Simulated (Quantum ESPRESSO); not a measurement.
# SrMn2P2: non-collinear starts

The moments of SrMn2P2 start in several directions and relax. Which textures last, and at what energy?

Method: LDA; plane waves with GBRV 1.5 LDA potentials, no spin-orbit coupling, in Quantum ESPRESSO 7.5.

## Step 1: Starting point

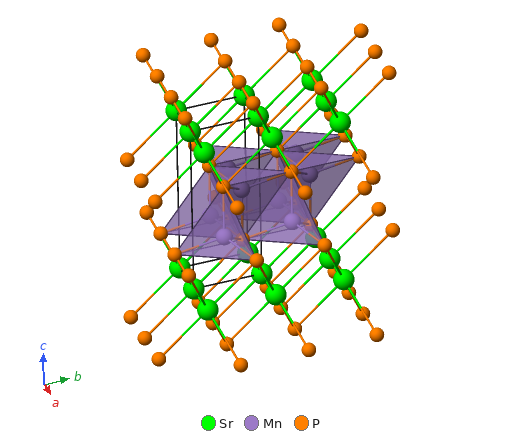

The cell as given, slightly off an axis (strontium green, manganese light purple, phosphorus orange). 2×2×1 cells are drawn. Some periodic images of atoms are drawn too.

The cell comes from Materials Project 2023-11-01, a database of computed structures, and need not be the stable phase.

## Step 2: Start 1: collinear parallel

File pw.in:

```
&CONTROL
  calculation = 'scf'
  prefix = 'pwscf'
  outdir = './tmp'
  pseudo_dir = './pseudo'
  disk_io = 'nowf'
/
&SYSTEM
  ibrav = 0
  celldm(1) = 8
  nat = 5
  ntyp = 3
  ecutwfc = 34
  ecutrho = 238
  nbnd = 68
  occupations = 'smearing'
  smearing = 'fd'
  degauss = 0.00734986
  noncolin = .true.
  starting_magnetization(1) = 0
  starting_magnetization(2) = 0.2333
  angle1(2) = 0
  angle2(2) = 0
  starting_magnetization(3) = 0
/
&ELECTRONS
  conv_thr = 1d-08
  electron_maxstep = 150
  mixing_beta = 0.3
/
ATOMIC_SPECIES
Sr     87.6200 sr_lda_v1.uspp.F.UPF
Mn     54.9380 mn_lda_v1.5.uspp.F.UPF
P      30.9738 p_lda_v1.5.uspp.F.UPF
CELL_PARAMETERS alat
   0.9098384949881    0.0000000000000    0.0000000000000
  -0.4549192474941    0.7879432500050    0.0000000000000
   0.0000000000000    0.0000000000000    1.6832137829217
ATOMIC_POSITIONS crystal
Sr      0.0000000000    0.0000000000    0.0000000000
Mn      0.6666666700    0.3333333300    0.3877740000
Mn      0.3333333300    0.6666666700    0.6122260000
P       0.6666666700    0.3333333300    0.7059410000
P       0.3333333300    0.6666666700    0.2940590000
K_POINTS automatic
5 5 3 0 0 0
```

Launch:

```console
$ OMP_NUM_THREADS=1 mpirun -n 4 pw.x -nk 4 -in pw.in > pw.out
```

What it wrote:

```text
Program PWSCF v.7.5 starts

     Message from routine setup:
     using ibrav=0 with symmetry is DISCOURAGED, use correct ibrav instead

     K-points division:     npool     =       4
     Subspace diagonalization in iterative solution of the eigenvalue problem:

     bravais-lattice index     =            0
     lattice parameter (alat)  =       8.0000  a.u.
     unit-cell volume          =     617.8293 (a.u.)^3
     number of atoms/cell      =            5
     number of atomic types    =            3
     number of electrons       =        50.00
     number of Kohn-Sham states=           68
     kinetic-energy cutoff     =      34.0000  Ry
     charge density cutoff     =     238.0000  Ry
     scf convergence threshold =      1.0E-08
     mixing beta               =       0.3000
     number of iterations used =            8  plain     mixing
     Exchange-correlation=  SLA  PZ   NOGX NOGC
                           (   1   1   0   0   0   0   0)
     Noncollinear calculation without spin-orbit

     celldm(1)=   8.000000  celldm(2)=   0.000000  celldm(3)=   0.000000
     celldm(4)=   0.000000  celldm(5)=   0.000000  celldm(6)=   0.000000

     crystal axes: (cart. coord. in units of alat)
               a(1) = (   0.909838   0.000000   0.000000 )
               a(2) = (  -0.454919   0.787943   0.000000 )
               a(3) = (   0.000000   0.000000   1.683214 )

     reciprocal axes: (cart. coord. in units 2 pi/alat)
               b(1) = (  1.099096  0.634563 -0.000000 )
               b(2) = (  0.000000  1.269127  0.000000 )
               b(3) = (  0.000000 -0.000000  0.594102 )

     PseudoPot. # 1 for Sr read from file:
     sr_lda_v1.uspp.F.UPF
     Pseudo is Ultrasoft + core correction, Zval = 10.0

     PseudoPot. # 2 for Mn read from file:
     mn_lda_v1.5.uspp.F.UPF
     Pseudo is Ultrasoft + core correction, Zval = 15.0

     PseudoPot. # 3 for P  read from file:
     p_lda_v1.5.uspp.F.UPF
     Pseudo is Ultrasoft + core correction, Zval =  5.0

     atomic species   valence    mass     pseudopotential
     Sr               10.00    87.62000     Sr( 1.00)
     Mn               15.00    54.93800     Mn( 1.00)
     P                 5.00    30.97380     P ( 1.00)

     12 Sym. Ops., with inversion, found

   Cartesian axes

     site n.     atom                  positions (alat units)
         1        Sr     tau(   1) = (   0.0000000   0.0000000   0.0000000  )
         2        Mn     tau(   2) = (   0.4549193   0.2626477   0.6527065  )
         3        Mn     tau(   3) = (  -0.0000000   0.5252955   1.0305072  )
         4        P      tau(   4) = (   0.4549193   0.2626477   1.1882496  )
         5        P      tau(   5) = (  -0.0000000   0.5252955   0.4949642  )

     number of k points=    12  Fermi-Dirac smearing, width (Ry)=  0.0073
                       cart. coord. in units 2pi/alat
        k(    1) = (   0.0000000   0.0000000   0.0000000), wk =   0.0133333
        k(    2) = (   0.0000000   0.0000000   0.1980339), wk =   0.0266667
        k(    3) = (   0.0000000   0.2538254   0.0000000), wk =   0.0800000
        k(    4) = (   0.0000000   0.2538254   0.1980339), wk =   0.0800000
        k(    5) = (   0.0000000   0.5076508   0.0000000), wk =   0.0800000
        [... 7 further k-points ...]

     Dense  grid:    38329 G-vectors     FFT dimensions: (  36,  36,  72)

     Smooth grid:    16591 G-vectors     FFT dimensions: (  27,  27,  50)

     Check: negative core charge=   -0.000017
     Generating pointlists ...
     new r_m :   0.2977 (alat units)  2.3818 (a.u.) for type    1
     new r_m :   0.2209 (alat units)  1.7673 (a.u.) for type    2
     new r_m :   0.2209 (alat units)  1.7673 (a.u.) for type    3

     Initial potential from superposition of free atoms

     starting charge      48.9725, renormalised to      50.0000

     negative rho (up, down):  6.586E-02 0.000E+00

 ==============================================================================
     atom number    1 relative position :    0.0000   0.0000   0.0000
     charge :     8.445650  (integrated on a sphere of radius 0.298)
     magnetization :          0.000000    0.000000    0.007443
     magnetization/charge:    0.000000    0.000000    0.000881
     polar coord.: r, theta, phi [deg] :     0.007443    0.000000  360.000000

 ==============================================================================

 ==============================================================================
     atom number    2 relative position :    0.4549   0.2626   0.6527
     charge :    13.050514  (integrated on a sphere of radius 0.221)
     magnetization :          0.000000    0.000000    2.984830
     magnetization/charge:    0.000000    0.000000    0.228714
     polar coord.: r, theta, phi [deg] :     2.984830    0.000000  360.000000

 ==============================================================================

 ==============================================================================
     atom number    3 relative position :   -0.0000   0.5253   1.0305
     charge :    13.050514  (integrated on a sphere of radius 0.221)
     magnetization :          0.000000    0.000000    2.984830
     magnetization/charge:    0.000000    0.000000    0.228714
     polar coord.: r, theta, phi [deg] :     2.984830    0.000000  360.000000

 ==============================================================================

 ==============================================================================
     atom number    4 relative position :    0.4549   0.2626   1.1882
     charge :     2.638299  (integrated on a sphere of radius 0.221)
     magnetization :          0.000000    0.000000    0.042877
     magnetization/charge:    0.000000    0.000000    0.016252
     polar coord.: r, theta, phi [deg] :     0.042877    0.000000  360.000000

 ==============================================================================

 ==============================================================================
     atom number    5 relative position :   -0.0000   0.5253   0.4950
     charge :     2.638299  (integrated on a sphere of radius 0.221)
     magnetization :          0.000000    0.000000    0.042877
     magnetization/charge:    0.000000    0.000000    0.016252
     polar coord.: r, theta, phi [deg] :     0.042877    0.000000  360.000000

 ==============================================================================
     Starting wfcs are   94 randomized atomic wfcs

     Self-consistent Calculation

     iteration #  1     ecut=    34.00 Ry     beta= 0.30
     Davidson diagonalization with overlap
     ethr =  1.00E-02,  avg # of iterations =  3.2

     negative rho (up, down):  6.551E-02 0.000E+00

     total energy              =    -523.58013800 Ry
     estimated scf accuracy    <       1.71407941 Ry

     total magnetization       =     0.00    -0.00     4.50 Bohr mag/cell
     absolute magnetization    =     4.86 Bohr mag/cell

     iteration #  2     ecut=    34.00 Ry     beta= 0.30
     Davidson diagonalization with overlap
     ethr =  3.43E-03,  avg # of iterations =  2.8

     negative rho (up, down):  6.555E-02 0.000E+00

     total energy              =    -523.72846777 Ry
     estimated scf accuracy    <       1.14793947 Ry

     total magnetization       =    -0.00    -0.00     4.44 Bohr mag/cell
     absolute magnetization    =     5.02 Bohr mag/cell

     [... further iterations left out ...]

     iteration # 14     ecut=    34.00 Ry     beta= 0.30
     Davidson diagonalization with overlap
     ethr =  8.38E-11,  avg # of iterations =  4.5

     negative rho (up, down):  6.708E-02 0.000E+00

     total energy              =    -523.94861190 Ry
     estimated scf accuracy    <       0.00000001 Ry

     total magnetization       =    -0.00    -0.00     3.73 Bohr mag/cell
     absolute magnetization    =     4.15 Bohr mag/cell

     iteration # 15     ecut=    34.00 Ry     beta= 0.30
     Davidson diagonalization with overlap
     ethr =  2.28E-11,  avg # of iterations =  3.4

     negative rho (up, down):  6.708E-02 0.000E+00

 ==============================================================================
     atom number    1 relative position :    0.0000   0.0000   0.0000
     charge :     8.088909  (integrated on a sphere of radius 0.298)
     magnetization :         -0.000000   -0.000000   -0.001818
     magnetization/charge:   -0.000000   -0.000000   -0.000225
     polar coord.: r, theta, phi [deg] :     0.001818  180.000000  360.000000

 ==============================================================================

 ==============================================================================
     atom number    2 relative position :    0.4549   0.2626   0.6527
     charge :    12.840973  (integrated on a sphere of radius 0.221)
     magnetization :         -0.000000    0.000000    1.772792
     magnetization/charge:   -0.000000    0.000000    0.138057
     polar coord.: r, theta, phi [deg] :     1.772792    0.000000  360.000000

 ==============================================================================

 ==============================================================================
     atom number    3 relative position :   -0.0000   0.5253   1.0305
     charge :    12.840973  (integrated on a sphere of radius 0.221)
     magnetization :         -0.000000    0.000000    1.772792
     magnetization/charge:   -0.000000    0.000000    0.138057
     polar coord.: r, theta, phi [deg] :     1.772792    0.000000  360.000000

 ==============================================================================

 ==============================================================================
     atom number    4 relative position :    0.4549   0.2626   1.1882
     charge :     2.662777  (integrated on a sphere of radius 0.221)
     magnetization :         -0.000000    0.000000   -0.064077
     magnetization/charge:   -0.000000    0.000000   -0.024064
     polar coord.: r, theta, phi [deg] :     0.064077  180.000000  360.000000

 ==============================================================================

 ==============================================================================
     atom number    5 relative position :   -0.0000   0.5253   0.4950
     charge :     2.662777  (integrated on a sphere of radius 0.221)
     magnetization :         -0.000000    0.000000   -0.064077
     magnetization/charge:   -0.000000    0.000000   -0.024064
     polar coord.: r, theta, phi [deg] :     0.064077  180.000000  360.000000

 ==============================================================================

     End of self-consistent calculation

     [... lines left out ...]
     the Fermi energy is    10.5873 ev

!    total energy              =    -523.94861190 Ry
     estimated scf accuracy    <          6.7E-10 Ry
     smearing contrib. (-TS)   =      -0.00927561 Ry
     internal energy E=F+TS    =    -523.93933629 Ry

     The total energy is F=E-TS. E is the sum of the following terms:
     one-electron contribution =    -350.02851342 Ry
     hartree contribution      =     193.79857824 Ry
     xc contribution           =     -82.68947366 Ry
     ewald contribution        =    -285.01992746 Ry

     total magnetization       =    -0.00    -0.00     3.73 Bohr mag/cell
     absolute magnetization    =     4.15 Bohr mag/cell

     convergence has been achieved in  15 iterations

=------------------------------------------------------------------------------=
   JOB DONE.
=------------------------------------------------------------------------------=
```

The job ended after 36 s (4 MPI ranks of Intel Xeon 6975P-C (Granite Rapids), shared host; peak memory 0.57 GiB).

Spin moment in the atom's sphere by atom:

```
atom  x (μB)  y (μB)  z (μB)  size
 Sr1    0.00    0.00    0.00  0.00
 Mn2    0.00    0.00    1.77  1.77
 Mn3    0.00    0.00    1.77  1.77
  P4    0.00    0.00   -0.06  0.06
  P5    0.00    0.00   -0.06  0.06
```

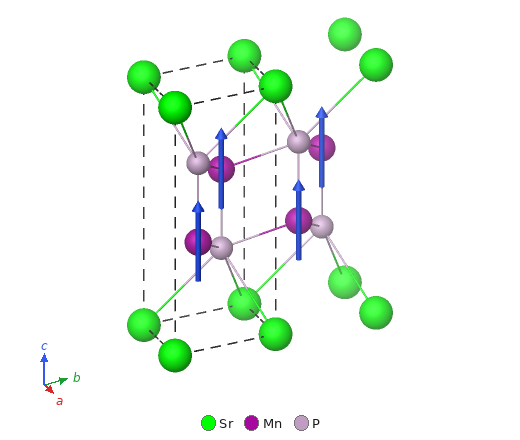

Spin moment in the atom's sphere as arrows, the longest 1.77 μB. Bonds to atoms that aren't drawn are left out. 1×2×1 cells are drawn. Some periodic images of atoms are drawn too.

This step gave:

| Item | Value |
| --- | --- |
| smearing term TS | 0.1262 eV |
| magnetization | 0, 0, 3.734 μB |
| absolute magnetization | 4.149 μB |
| final state | ferromagnetic |

## Step 3: Start 2: collinear alternating

pw.in, as its differences from that of step 2:

```diff
@@ -11,3 +11,3 @@
   nat = 5
-  ntyp = 3
+  ntyp = 4
   ecutwfc = 34
@@ -23,3 +23,6 @@
   angle2(2) = 0
-  starting_magnetization(3) = 0
+  starting_magnetization(3) = 0.2333
+  angle1(3) = 180
+  angle2(3) = 0
+  starting_magnetization(4) = 0
 /
@@ -32,3 +35,4 @@
 Sr     87.6200 sr_lda_v1.uspp.F.UPF
-Mn     54.9380 mn_lda_v1.5.uspp.F.UPF
+Mn1    54.9380 mn_lda_v1.5.uspp.F.UPF
+Mn2    54.9380 mn_lda_v1.5.uspp.F.UPF
 P      30.9738 p_lda_v1.5.uspp.F.UPF
@@ -40,4 +44,4 @@
 Sr      0.0000000000    0.0000000000    0.0000000000
-Mn      0.6666666700    0.3333333300    0.3877740000
-Mn      0.3333333300    0.6666666700    0.6122260000
+Mn1     0.6666666700    0.3333333300    0.3877740000
+Mn2     0.3333333300    0.6666666700    0.6122260000
 P       0.6666666700    0.3333333300    0.7059410000
```

What it wrote:

```text
     [... lines left out ...]
Program PWSCF v.7.5 starts
     [... lines left out ...]
     number of atoms/cell      =            5
     [... lines left out ...]
     number of electrons       =        50.00
     number of Kohn-Sham states=           68
     kinetic-energy cutoff     =      34.0000  Ry
     charge density cutoff     =     238.0000  Ry
     scf convergence threshold =      1.0E-08
     [... lines left out ...]
     Noncollinear calculation without spin-orbit
     [... lines left out ...]
      6 Sym. Ops. (no inversion) found
     [... lines left out ...]
     number of k points=    16  Fermi-Dirac smearing, width (Ry)=  0.0073
     [... lines left out ...]
     iteration # 18     ecut=    34.00 Ry     beta= 0.30
     [... lines left out ...]
     atom number    1 relative position :    0.0000   0.0000   0.0000
     [... lines left out ...]
     magnetization :          0.000000    0.000000   -0.000000
     [... lines left out ...]
     atom number    2 relative position :    0.4549   0.2626   0.6527
     [... lines left out ...]
     magnetization :          0.000000   -0.000000    2.170859
     [... lines left out ...]
     atom number    3 relative position :   -0.0000   0.5253   1.0305
     [... lines left out ...]
     magnetization :         -0.000000    0.000000   -2.170750
     [... lines left out ...]
     atom number    4 relative position :    0.4549   0.2626   1.1882
     [... lines left out ...]
     magnetization :          0.000000   -0.000000    0.021541
     [... lines left out ...]
     atom number    5 relative position :   -0.0000   0.5253   0.4950
     [... lines left out ...]
     magnetization :         -0.000000    0.000000   -0.021546
     [... lines left out ...]
     the Fermi energy is    10.6450 ev
!    total energy              =    -523.95071601 Ry
     estimated scf accuracy    <          1.8E-09 Ry
     smearing contrib. (-TS)   =      -0.01017559 Ry
     [... lines left out ...]
     total magnetization       =     0.00     0.00     0.00 Bohr mag/cell
     absolute magnetization    =     5.10 Bohr mag/cell
     convergence has been achieved in  18 iterations
```

The job ended after 52 s (4 MPI ranks; peak memory 0.61 GiB).

Spin moment in the atom's sphere by atom:

```
atom  x (μB)  y (μB)  z (μB)  size
 Sr1    0.00    0.00    0.00  0.00
 Mn2    0.00    0.00    2.17  2.17
 Mn3    0.00    0.00   -2.17  2.17
  P4    0.00    0.00    0.02  0.02
  P5    0.00    0.00   -0.02  0.02
```

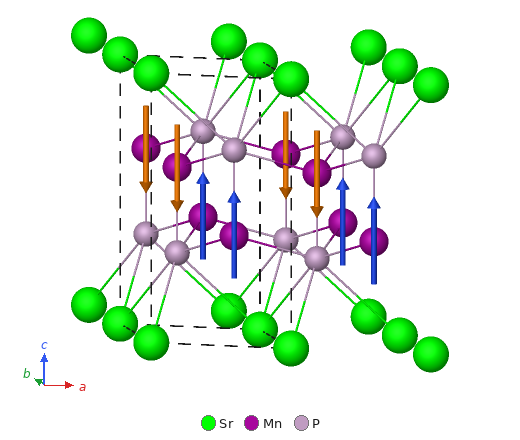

Spin moment in the atom's sphere as arrows, the longest 2.17 μB. The two directions have two colours. Bonds to atoms that aren't drawn are left out. 2×2×1 cells are drawn. Some periodic images of atoms are drawn too.

Read from the output:

```yaml
smearing_term_ts: 0.1384 eV
magnetization: 0, 0, 0 μB
absolute_magnetization: 5.099 μB
final_state: antiferromagnetic
```

## Step 4: Start 3: random 1

pw.in, as its differences from that of step 3:

```diff
@@ -21,8 +21,9 @@
   starting_magnetization(2) = 0.2333
-  angle1(2) = 0
-  angle2(2) = 0
-  starting_magnetization(3) = 0.2333
-  angle1(3) = 180
-  angle2(3) = 0
+  angle1(2) = 53.2
+  angle2(2) = 71.656
+  starting_magnetization(3) = 0.2334
+  angle1(3) = 118.089
+  angle2(3) = -83.036
   starting_magnetization(4) = 0
+  nosym = .true.
 /
```

What it wrote:

```text
     [... lines left out ...]
Program PWSCF v.7.5 starts
     [... lines left out ...]
     number of atoms/cell      =            5
     [... lines left out ...]
     number of electrons       =        50.00
     number of Kohn-Sham states=           68
     kinetic-energy cutoff     =      34.0000  Ry
     charge density cutoff     =     238.0000  Ry
     scf convergence threshold =      1.0E-08
     [... lines left out ...]
     Noncollinear calculation without spin-orbit
     [... lines left out ...]
     No symmetry found
     [... lines left out ...]
     number of k points=    75  Fermi-Dirac smearing, width (Ry)=  0.0073
     [... lines left out ...]
     iteration # 28     ecut=    34.00 Ry     beta= 0.30
     [... lines left out ...]
     atom number    1 relative position :    0.0000   0.0000   0.0000
     [... lines left out ...]
     magnetization :          0.000002   -0.000002   -0.000000
     [... lines left out ...]
     atom number    2 relative position :    0.4549   0.2626   0.6527
     [... lines left out ...]
     magnetization :          0.161655    1.811665    1.185497
     [... lines left out ...]
     atom number    3 relative position :   -0.0000   0.5253   1.0305
     [... lines left out ...]
     magnetization :         -0.159860   -1.812062   -1.184748
     [... lines left out ...]
     atom number    4 relative position :    0.4549   0.2626   1.1882
     [... lines left out ...]
     magnetization :          0.001572    0.017980    0.011748
     [... lines left out ...]
     atom number    5 relative position :   -0.0000   0.5253   0.4950
     [... lines left out ...]
     magnetization :         -0.001618   -0.017972   -0.011768
     [... lines left out ...]
     the Fermi energy is    10.6451 ev
!    total energy              =    -523.95071600 Ry
     estimated scf accuracy    <          3.7E-09 Ry
     smearing contrib. (-TS)   =      -0.01017492 Ry
     [... lines left out ...]
     total magnetization       =     0.00    -0.00     0.00 Bohr mag/cell
     absolute magnetization    =     5.10 Bohr mag/cell
     convergence has been achieved in  28 iterations
```

Run time: 5.3 min. Hardware: 4 MPI ranks; peak memory 0.84 GiB.

Spin moment in the atom's sphere by atom:

```csv
atom,x (μB),y (μB),z (μB),size
Sr1,0.00,0.00,0.00,0.00
Mn2,0.16,1.81,1.19,2.17
Mn3,-0.16,-1.81,-1.18,2.17
P4,0.00,0.02,0.01,0.02
P5,0.00,-0.02,-0.01,0.02
```

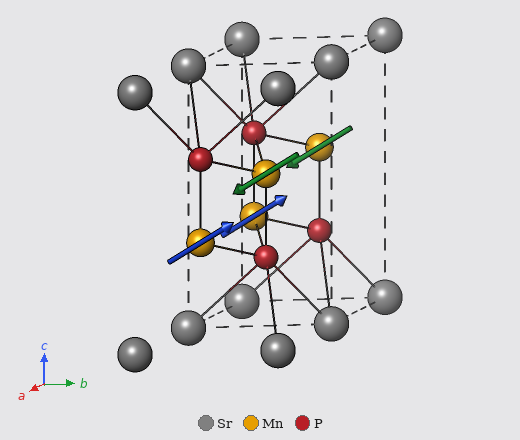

Spin moment in the atom's sphere as arrows, the longest 2.17 μB. The two directions have two colours. Bonds to atoms that aren't drawn are left out. 2×1×1 cells are drawn. Some periodic images of atoms are drawn too.

Read from the output:

| Property | Result |
| --- | --- |
| smearing term TS | 0.1384 eV |
| magnetization | 0.002, 0, 0.001 μB |
| absolute magnetization | 5.099 μB |
| final state | antiferromagnetic |

(Part 1 of 2 ends here.)

[Logs and program files are shortened in this print: banners, set-up blocks, solver, clock and traceback lines can be left out without a mark of their own.]

[Logs are printed without paths, hosts, clocks, repeated set-up lines and the standing remarks that a program may print on its own settings, such as how far it seeks lower states.]

[Hosts, paths, dates, database ids (printed as entryN), source tags and the programs' standing remarks are cut or masked in the printed files.]

[Where a cell is said to come from a database of computed structures, the database is the Materials Project.]
